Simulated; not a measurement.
# CdTe: energies, forces and stress near the listed structure

How do energy, forces, pressure and gap of CdTe change under random distortions, further strains and shifts? Each case is one self-consistent run.

Program: an electronic-structure code. Level of theory: DFT PBE, scalar-relativistic, plane waves, PAW. These are calculated values, not measurements.

### Step 1. The system as given

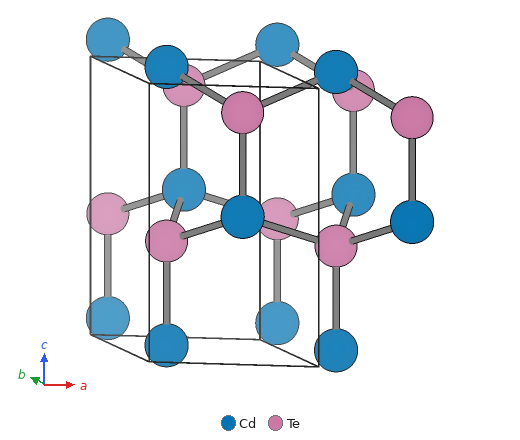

The starting structure, seen slightly off an axis (cadmium blue, tellurium pink). 2×2×1 cells are drawn. Atoms on the faces are drawn again on the opposite ones.

Structure file:

```
Cd Te
1.0
     4.63327    0.00000    0.00000
    -2.31663    4.01253    0.00000
     0.00000    0.00000    7.60243
Cd Te
2 2
Direct
  0.33333 0.66667 0.00036
  0.66667 0.33333 0.50036
  0.33333 0.66667 0.37464
  0.66667 0.33333 0.87464
```

The structure comes from the Materials Project (structure only).

### Step 2. A random distortion, cell strained

Against the listed cell: strain xx, yy, zz, yz, xz, xy = +2.3, +2.6, +2.9, +0.2, -0.2, +0.5 %; atoms moved by 0.06 Å root mean square, at most 0.07 Å.

input.yaml reads:

```yaml
crystal:
  lattice:
    - [4.7420099343, 0.0231663358, -0.0104711838]
    - [-2.3509423319, 4.1066338528, 0.0135013976]
    - [-0.0171814967, 0.0156610103, 7.8263238077]
  atoms:
    - { symbol: Cd, position: [0.3275005369, 0.6730142907, -0.0050863272] }
    - { symbol: Cd, position: [0.6714700621, 0.3378292498, 0.4974497033] }
    - { symbol: Te, position: [0.3464675383, 0.6714167937, 0.3799666286] }
    - { symbol: Te, position: [0.6545618626, 0.3177396657, 0.8776699952] }
basis:
  ecutwfc: 420
kpoints:
  mp_grid: { grid: [9, 9, 6] }
hamiltonian:
  xc: pbe
scf:
  occupations: { method: gaussian, width: 0.05 }
output:
  forces: true
  stress: true
  eigenvalues: true
```

Output:

```text
Warning: RAYON_NUM_THREADS=1 ignored (pool sized by the plan → 1); use --threads N
Engine: dft, x86_64-unknown-linux-gnu
Pseudopotentials: kind: paw
Pseudopotential: Cd, paw, valence charge 20, recommended cutoff 420 eV (normal), Cd.paw
Pseudopotential: Te, paw, valence charge 16, recommended cutoff 420 eV (normal), Te.paw
Functional definition: PBE
  parameter kappa = 0.804
  parameter beta = 0.06672455060314922
  exchange = pbe_x(kappa = kappa, mu = beta*pi^2/3)
  correlation = pbe_c(beta = beta)
Crystal: 4 atoms, lattice volume = 152.832 Å³
Basis set: ecut = 420 eV, 2979 PW (Γ), exchange–correlation on 64×64×108 points (8 copies of the dense FFT grid, shifted against one another)
Bands: 44, of which v1, the nominal top of the filled ones, is band 36 counted from 1 (35 counted from 0)
Symmetry: 1 space group operations
Space group: P1 (ITA 1), of the structure as read, at distance tolerance 5.3e-5 Å
k-points: 244 of 486 (time reversal used)
Non-local potential: Cd, projectors of the file, l = 0: 3, l = 1: 2, l = 2: 2, l = 3: 1
Non-local potential: Te, projectors of the file, l = 0: 2, l = 1: 2, l = 2: 2, l = 3: 2
PAW form: soft (Blöchl's): semilocal exchange-correlation on the pseudo side does not see the compensation charge
PAW one-centre angular grid: Cd, 590 points (default); XC on 64 Gauss nodes
PAW one-centre angular grid: Te, 590 points (default); XC on 64 Gauss nodes
Initial density: superposition of atomic densities (neutral atoms: chi_scale 0, normalization atom), corrected by the library's trained network
Initial wavefunctions: pseudopotential atomic-orbital guess
Functional: x = pbe(κ = 0.804, μ = 0.2195149727645171), c = pbe(β = 0.06672455060314922)
SCF iter   1: F=—  HF=-30470.586139 eV  |F-HF|=—  |Δ(HF+E_count)|=         —  Δρ=1.29e-3  dr2=6.49e-3  ethr=1.77e-3  ⟨swp⟩=7.5  Hψ=43586  notcnv=0  defer=105
preconditioner: auto → Resta (q_TF=auto, 2.407 Å⁻¹)  ε∞=3.7  [insulator: Δε(μ)=0.450 eV  Ē_g=10.970 eV  σ=0.050 eV  W_gap=1.00  n_scr=34 (ndim 8)  ℏωp=18.0 eV  f_vac=0.220  D(μ)=0.00/eV (n_scr^D=0)  ε∞_Penn≈3.7]
SCF iter   2: F=—  HF=-30470.585556 eV  |F-HF|=—  |Δ(HF+E_count)|=   5.83e-4  Δρ=7.78e-4  dr2=2.11e-3  ethr=9.02e-6  ⟨swp⟩=2.0  Hψ=17425  notcnv=0  defer=407
SCF iter   3: F=—  HF=-30470.585423 eV  |F-HF|=—  |Δ(HF+E_count)|=   1.33e-4  Δρ=3.55e-4  dr2=1.60e-4  ethr=2.93e-6  ⟨swp⟩=2.0  Hψ=14720  notcnv=0  defer=192
automatic band count: iteration 3 solves 43 bands in place of 44: the levels show a gap, and the empty bands left out lie too high to hold charge; the band table lists the bands solved (type scf.n_extra_bands for more)
SCF iter   4: F=—  HF=-30470.585394 eV  |F-HF|=—  |Δ(HF+E_count)|=   2.97e-5  Δρ=1.00e-4  dr2=2.65e-5  ethr=2.22e-7  ⟨swp⟩=2.0  Hψ=18201  notcnv=0  defer=192
SCF iter   5: F=—  HF=-30470.585445 eV  |F-HF|=—  |Δ(HF+E_count)|=   5.16e-5  Δρ=4.69e-5  dr2=5.94e-6  ethr=3.69e-8  ⟨swp⟩=2.4  Hψ=15822  notcnv=0  defer=192
SCF iter   6: F=—  HF=-30470.585452 eV  |F-HF|=—  |Δ(HF+E_count)|=   6.44e-6  Δρ=1.23e-5  dr2=4.71e-7  ethr=8.25e-9  ⟨swp⟩=2.0  Hψ=14424  notcnv=0  defer=192
SCF iter   7: F=-30470.585452 eV  HF=-30470.585452 eV  |F-HF|=3.02e-8  |Δ(HF+E_count)|=   6.70e-7  Δρ=4.62e-6  dr2=4.52e-8  ethr=1.39e-10  ⟨swp⟩=10.1  Hψ=47406  notcnv=0
SCF 1 converged in 7 iterations: F = -30470.585452 eV  dr2 = 4.52e-8
SCF converged after 7 iterations
Free energy (F): -30470.585452 eV
Harris-Foulkes:  -30470.585452 eV  (|F-HF|=3.02e-8)
Internal energy: -30470.585452 eV  (E = F + TS)
E sigma→0 (E₀):  -30470.585452 eV
Fermi energy:    6.192068 eV
--- Per-component energies (eV) ---
  E_band       = -1671.252675
  E_kinetic    = 1367.472120
  E_local      = -11368.000311  (includes V_loc(G=0)·N_el)
  E_nonlocal   = -553.399632
  E_hartree    = 5686.788553
  E_xc         = -599.857501
  E_vxc        = -648.499389  (∫ρ·V_xc dr)
  E_paw        = -17492.381558  (= ΣΔE_a)
  E_vpaw       = -1842.408522  (= ΣTr[D̂ρ^β])
  E_aug_tail   = -0.000354  (compensation charges beyond the density's cutoff)
  E_ewald      = -7511.206770
  E_smearing   = -0.000000  (= −TS)
  E_closure    = 0.000000  (closes the sum)
  Σ components = -30470.585452   (vs F -30470.585452, Δ=0.00e0)
--- Forces (eV/Å), atoms counted from 1 ---
  atom   1  Cd     0.05398799    -0.34080170     0.23814784
  atom   2  Cd     0.17426110    -0.04654421     0.13976202
  atom   3  Te    -0.22267166     0.00841014    -0.23280220
  atom   4  Te    -0.00558296     0.37894457    -0.14511800
  max |Σ_I F_I| component: 1.03e-5 eV/Å
--- Stress (GPa, compression-positive) ---
       -1.508831      -0.361998       0.186392
       -0.361998      -0.804509      -0.308998
        0.186392      -0.308998      -2.066555
  P = ⅓ Tr σ = -1.4600 GPa (-14.600 kbar)
--- Band table (eV; the first three rows and the last of 244) ---
  k-point 0: bands = ["-95.9861", "-95.9587", "-57.0504", "-57.0492", "-57.0454", "-57.0235", "-57.0202", "-57.0190", "-29.8962", "-29.8885", "-29.8836", "-29.8695", "-29.8681", "-29.8558", "-29.8524", "-29.8427", "-29.8376", "-29.8368", "-4.6692", "-4.3790", "-2.0633", "-2.0324", "-2.0132", "-2.0087", "-1.9908", "-1.8644", "-1.8607", "-1.8302", "-1.8271", "-1.5744", "2.2389", "5.2554", "5.3815", "5.8834", "5.9221", "5.9532", "6.4309", "7.4256", "10.5492", "10.5906", "10.6673", "11.4518", "11.7095"]
  k-point 1: bands = ["-95.9861", "-95.9587", "-57.0504", "-57.0492", "-57.0454", "-57.0235", "-57.0202", "-57.0190", "-29.8962", "-29.8885", "-29.8836", "-29.8695", "-29.8681", "-29.8558", "-29.8524", "-29.8427", "-29.8376", "-29.8368", "-4.6499", "-4.3967", "-2.0624", "-2.0314", "-2.0147", "-2.0023", "-1.9834", "-1.8630", "-1.8593", "-1.8308", "-1.8281", "-1.6225", "2.4107", "5.2348", "5.2949", "5.4157", "5.8483", "5.9075", "7.0372", "7.4738", "10.5277", "10.5813", "10.6422", "11.3564", "11.5994"]
  k-point 2: bands = ["-95.9861", "-95.9587", "-57.0504", "-57.0492", "-57.0454", "-57.0235", "-57.0202", "-57.0190", "-29.8962", "-29.8885", "-29.8836", "-29.8695", "-29.8681", "-29.8558", "-29.8524", "-29.8427", "-29.8376", "-29.8368", "-4.5982", "-4.4449", "-2.0606", "-2.0289", "-2.0184", "-2.0017", "-1.9385", "-1.8600", "-1.8563", "-1.8324", "-1.8304", "-1.7331", "2.8820", "4.3732", "5.3896", "5.5054", "5.7344", "5.8009", "7.5755", "7.6072", "10.4924", "10.6809", "10.7820", "11.1482", "11.3456"]
  k-point 243: bands = ["-95.9861", "-95.9587", "-57.0504", "-57.0492", "-57.0455", "-57.0235", "-57.0202", "-57.0190", "-29.8961", "-29.8885", "-29.8836", "-29.8694", "-29.8681", "-29.8558", "-29.8524", "-29.8426", "-29.8376", "-29.8368", "-4.4006", "-4.2789", "-2.0117", "-1.9751", "-1.9556", "-1.9235", "-1.8760", "-1.8636", "-1.8509", "-1.8256", "-1.6604", "-1.4515", "2.2082", "2.7842", "3.8603", "4.3584", "5.0028", "5.1838", "8.4224", "8.9130", "10.2306", "10.6130", "11.2493", "12.1147", "12.7559"]
```

It took 61 s on 1 thread of an x86-64 CPU, shared host; peak memory 1.2 GiB.

### Step 3. A distortion of lower symmetry

The change: strain xx, yy, zz, yz, xz, xy = +3.6, +5.0, +4.4, +4.4, -6.0, +0.1 %; atoms moved by 0.15 Å root mean square, at most 0.20 Å.

input.yaml reads:

```yaml
crystal:
  lattice:
    - [4.8014547519, 0.0039382771, -0.2779960293]
    - [-2.3973167279, 4.2115052745, 0.314786825]
    - [-0.4561459308, 0.3330625538, 7.9332140042]
  atoms:
    - { symbol: Cd, position: [0.3400774131, 0.6367254389, 0.0114952085] }
    - { symbol: Cd, position: [0.6523541822, 0.3377519918, 0.5089302398] }
    - { symbol: Te, position: [0.3190559004, 0.6808073846, 0.3530357735] }
    - { symbol: Te, position: [0.6885125044, 0.3447151847, 0.8765387783] }
basis:
  ecutwfc: 420
kpoints:
  mp_grid: { grid: [9, 9, 6] }
hamiltonian:
  xc: pbe
scf:
  occupations: { method: gaussian, width: 0.05 }
output:
  forces: true
  stress: true
  eigenvalues: true
  populations: true
```

Output:

```text
Warning: RAYON_NUM_THREADS=1 ignored (pool sized by the plan → 1); use --threads N
[... 9 set-up lines as earlier in the session ...]
Crystal: 4 atoms, lattice volume = 159.679 Å³
Basis set: ecut = 420 eV, 3105 PW (Γ), exchange–correlation on 72×72×108 points (8 copies of the dense FFT grid, shifted against one another)
Bands: 44, of which v1, the nominal top of the filled ones, is band 36 counted from 1 (35 counted from 0)
[... 1 set-up line as earlier in the session ...]
Space group: P1 (ITA 1), of the structure as read, at distance tolerance 5.4e-5 Å
k-points: 244 of 486 (time reversal used)
[... 8 set-up lines as earlier in the session ...]
SCF iter   1: F=—  HF=-30470.285943 eV  |F-HF|=—  |Δ(HF+E_count)|=         —  Δρ=1.12e-3  dr2=5.18e-3  ethr=1.77e-3  ⟨swp⟩=7.3  Hψ=43363  notcnv=0  defer=132
preconditioner: auto → Resta (q_TF=auto, 2.389 Å⁻¹)  ε∞=3.7  [insulator: Δε(μ)=0.227 eV  Ē_g=10.795 eV  σ=0.050 eV  W_gap=1.00  n_scr=34 (ndim 8)  ℏωp=17.6 eV  f_vac=0.227  D(μ)=0.00/eV (n_scr^D=0)  ε∞_Penn≈3.7]
SCF iter   2: F=—  HF=-30470.285884 eV  |F-HF|=—  |Δ(HF+E_count)|=   5.96e-5  Δρ=6.84e-4  dr2=1.68e-3  ethr=7.20e-6  ⟨swp⟩=2.0  Hψ=17250  notcnv=0  defer=349
SCF iter   3: F=—  HF=-30470.285853 eV  |F-HF|=—  |Δ(HF+E_count)|=   3.04e-5  Δρ=2.90e-4  dr2=1.37e-4  ethr=2.33e-6  ⟨swp⟩=2.0  Hψ=14474  notcnv=0  defer=349
SCF iter   4: F=—  HF=-30470.285819 eV  |F-HF|=—  |Δ(HF+E_count)|=   3.44e-5  Δρ=8.53e-5  dr2=2.00e-5  ethr=1.90e-7  ⟨swp⟩=2.0  Hψ=18355  notcnv=0  defer=349
SCF iter   5: F=—  HF=-30470.285836 eV  |F-HF|=—  |Δ(HF+E_count)|=   1.69e-5  Δρ=4.41e-5  dr2=4.06e-6  ethr=2.78e-8  ⟨swp⟩=2.1  Hψ=14213  notcnv=0  defer=349
SCF iter   6: F=—  HF=-30470.285839 eV  |F-HF|=—  |Δ(HF+E_count)|=   3.54e-6  Δρ=1.09e-5  dr2=3.16e-7  ethr=5.64e-9  ⟨swp⟩=2.0  Hψ=18373  notcnv=0  defer=349
SCF iter   7: F=-30470.285840 eV  HF=-30470.285840 eV  |F-HF|=3.81e-8  |Δ(HF+E_count)|=   3.54e-7  Δρ=3.66e-6  dr2=2.86e-8  ethr=1.39e-10  ⟨swp⟩=10.8  Hψ=48833  notcnv=0
SCF 1 converged in 7 iterations: F = -30470.285840 eV  dr2 = 2.86e-8
SCF converged after 7 iterations
Free energy (F): -30470.285840 eV
Harris-Foulkes:  -30470.285840 eV  (|F-HF|=3.81e-8)
Internal energy: -30470.285840 eV  (E = F + TS)
E sigma→0 (E₀):  -30470.285840 eV
Entropy (-TS):   -0.000000 eV (-0.000 meV/atom)
Fermi energy:    5.654997 eV
--- Per-component energies (eV) ---
  E_band       = -1703.850838
  E_kinetic    = 1366.209621
  E_local      = -11537.501463  (includes V_loc(G=0)·N_el)
  E_nonlocal   = -553.360755
  E_hartree    = 5755.421815
  E_xc         = -598.920508
  E_vxc        = -647.188920  (∫ρ·V_xc dr)
  E_paw        = -17492.584288  (= ΣΔE_a)
  E_vpaw       = -1842.856226  (= ΣTr[D̂ρ^β])
  E_aug_tail   = -0.000342  (compensation charges beyond the density's cutoff)
  E_ewald      = -7409.549920
  E_smearing   = -0.000000  (= −TS)
  E_closure    = -0.000000  (closes the sum)
  Σ components = -30470.285840   (vs F -30470.285840, Δ=0.00e0)
--- Forces (eV/Å), atoms counted from 1 ---
  atom   1  Cd     0.19789753     0.22635618    -0.60472959
  atom   2  Cd     0.07999102     0.03829591    -0.28725190
  atom   3  Te    -0.07930765     0.03829770     0.96335479
  atom   4  Te    -0.19860160    -0.30293826    -0.07136826
  max |Σ_I F_I| component: 2.07e-5 eV/Å
--- Stress (GPa, compression-positive) ---
       -2.550064       0.358725       1.240934
        0.358725      -3.117572      -0.539265
        1.240934      -0.539265      -1.432347
  P = ⅓ Tr σ = -2.3667 GPa (-23.667 kbar)
--- Band table (eV; the first three rows and the last of 244) ---
  k-point 0: bands = ["-96.4869", "-96.4503", "-57.5616", "-57.5434", "-57.5431", "-57.5274", "-57.5095", "-57.5006", "-30.3459", "-30.3426", "-30.3192", "-30.3171", "-30.3073", "-30.3021", "-30.2995", "-30.2951", "-30.2696", "-30.2684", "-5.0092", "-4.6950", "-2.5240", "-2.4976", "-2.4619", "-2.4188", "-2.3985", "-2.3615", "-2.3568", "-2.3191", "-2.3035", "-2.1025", "1.5938", "4.7761", "4.8668", "5.0801", "5.4622", "5.5306", "5.7783", "7.1997", "9.8983", "10.0724", "10.4858", "10.8262", "11.1954", "12.4008"]
  k-point 1: bands = ["-96.4869", "-96.4503", "-57.5616", "-57.5434", "-57.5431", "-57.5274", "-57.5095", "-57.5006", "-30.3459", "-30.3426", "-30.3192", "-30.3171", "-30.3073", "-30.3021", "-30.2995", "-30.2951", "-30.2696", "-30.2684", "-4.9891", "-4.7139", "-2.5163", "-2.4930", "-2.4586", "-2.4219", "-2.3995", "-2.3607", "-2.3561", "-2.3183", "-2.3041", "-2.1459", "1.7594", "4.4772", "4.8114", "4.9275", "5.3865", "5.4839", "6.3366", "7.2352", "9.8961", "10.0042", "10.4907", "10.7508", "11.0906", "12.2183"]
  k-point 2: bands = ["-96.4869", "-96.4503", "-57.5616", "-57.5434", "-57.5431", "-57.5274", "-57.5095", "-57.5006", "-30.3459", "-30.3426", "-30.3192", "-30.3171", "-30.3073", "-30.3021", "-30.2995", "-30.2951", "-30.2696", "-30.2684", "-4.9361", "-4.7647", "-2.5053", "-2.4787", "-2.4392", "-2.4275", "-2.4016", "-2.3605", "-2.3542", "-2.3171", "-2.3060", "-2.2426", "2.2134", "3.6622", "4.8948", "4.9938", "5.2786", "5.3906", "6.9458", "7.3204", "9.7404", "10.0897", "10.5030", "10.6397", "10.8615", "11.5545"]
  k-point 243: bands = ["-96.4869", "-96.4503", "-57.5616", "-57.5435", "-57.5431", "-57.5275", "-57.5095", "-57.5006", "-30.3458", "-30.3426", "-30.3192", "-30.3171", "-30.3072", "-30.3020", "-30.2995", "-30.2951", "-30.2695", "-30.2684", "-4.7626", "-4.6450", "-2.4886", "-2.4428", "-2.4205", "-2.3842", "-2.3761", "-2.3507", "-2.3317", "-2.2974", "-2.1612", "-1.9667", "1.8471", "2.4137", "3.4076", "4.0235", "4.4935", "4.8779", "7.7651", "8.2892", "9.5762", "10.2503", "10.5341", "11.4716", "12.0007", "12.6004"]
--- Löwdin populations: 4 sites ---
  site symbol       q [e]
     0     Cd     18.8956
     1     Cd     18.9348
     2     Te     16.8906
     3     Te     16.8875
  spilling = 0.005438 (of n_electrons = 72.000000)
```

Run time: 72 s. Hardware: 1 thread of an x86-64 CPU, shared host; peak memory 1.3 GiB.

Per atom:

```
atom  Löwdin electrons
 Cd1             18.90
 Cd2             18.93
 Te3             16.89
 Te4             16.89
```

The Löwdin counts miss 0.39 of the 72 electrons, which the atomic orbitals do not span, so they are no charges.

[end of part 1 of 2]
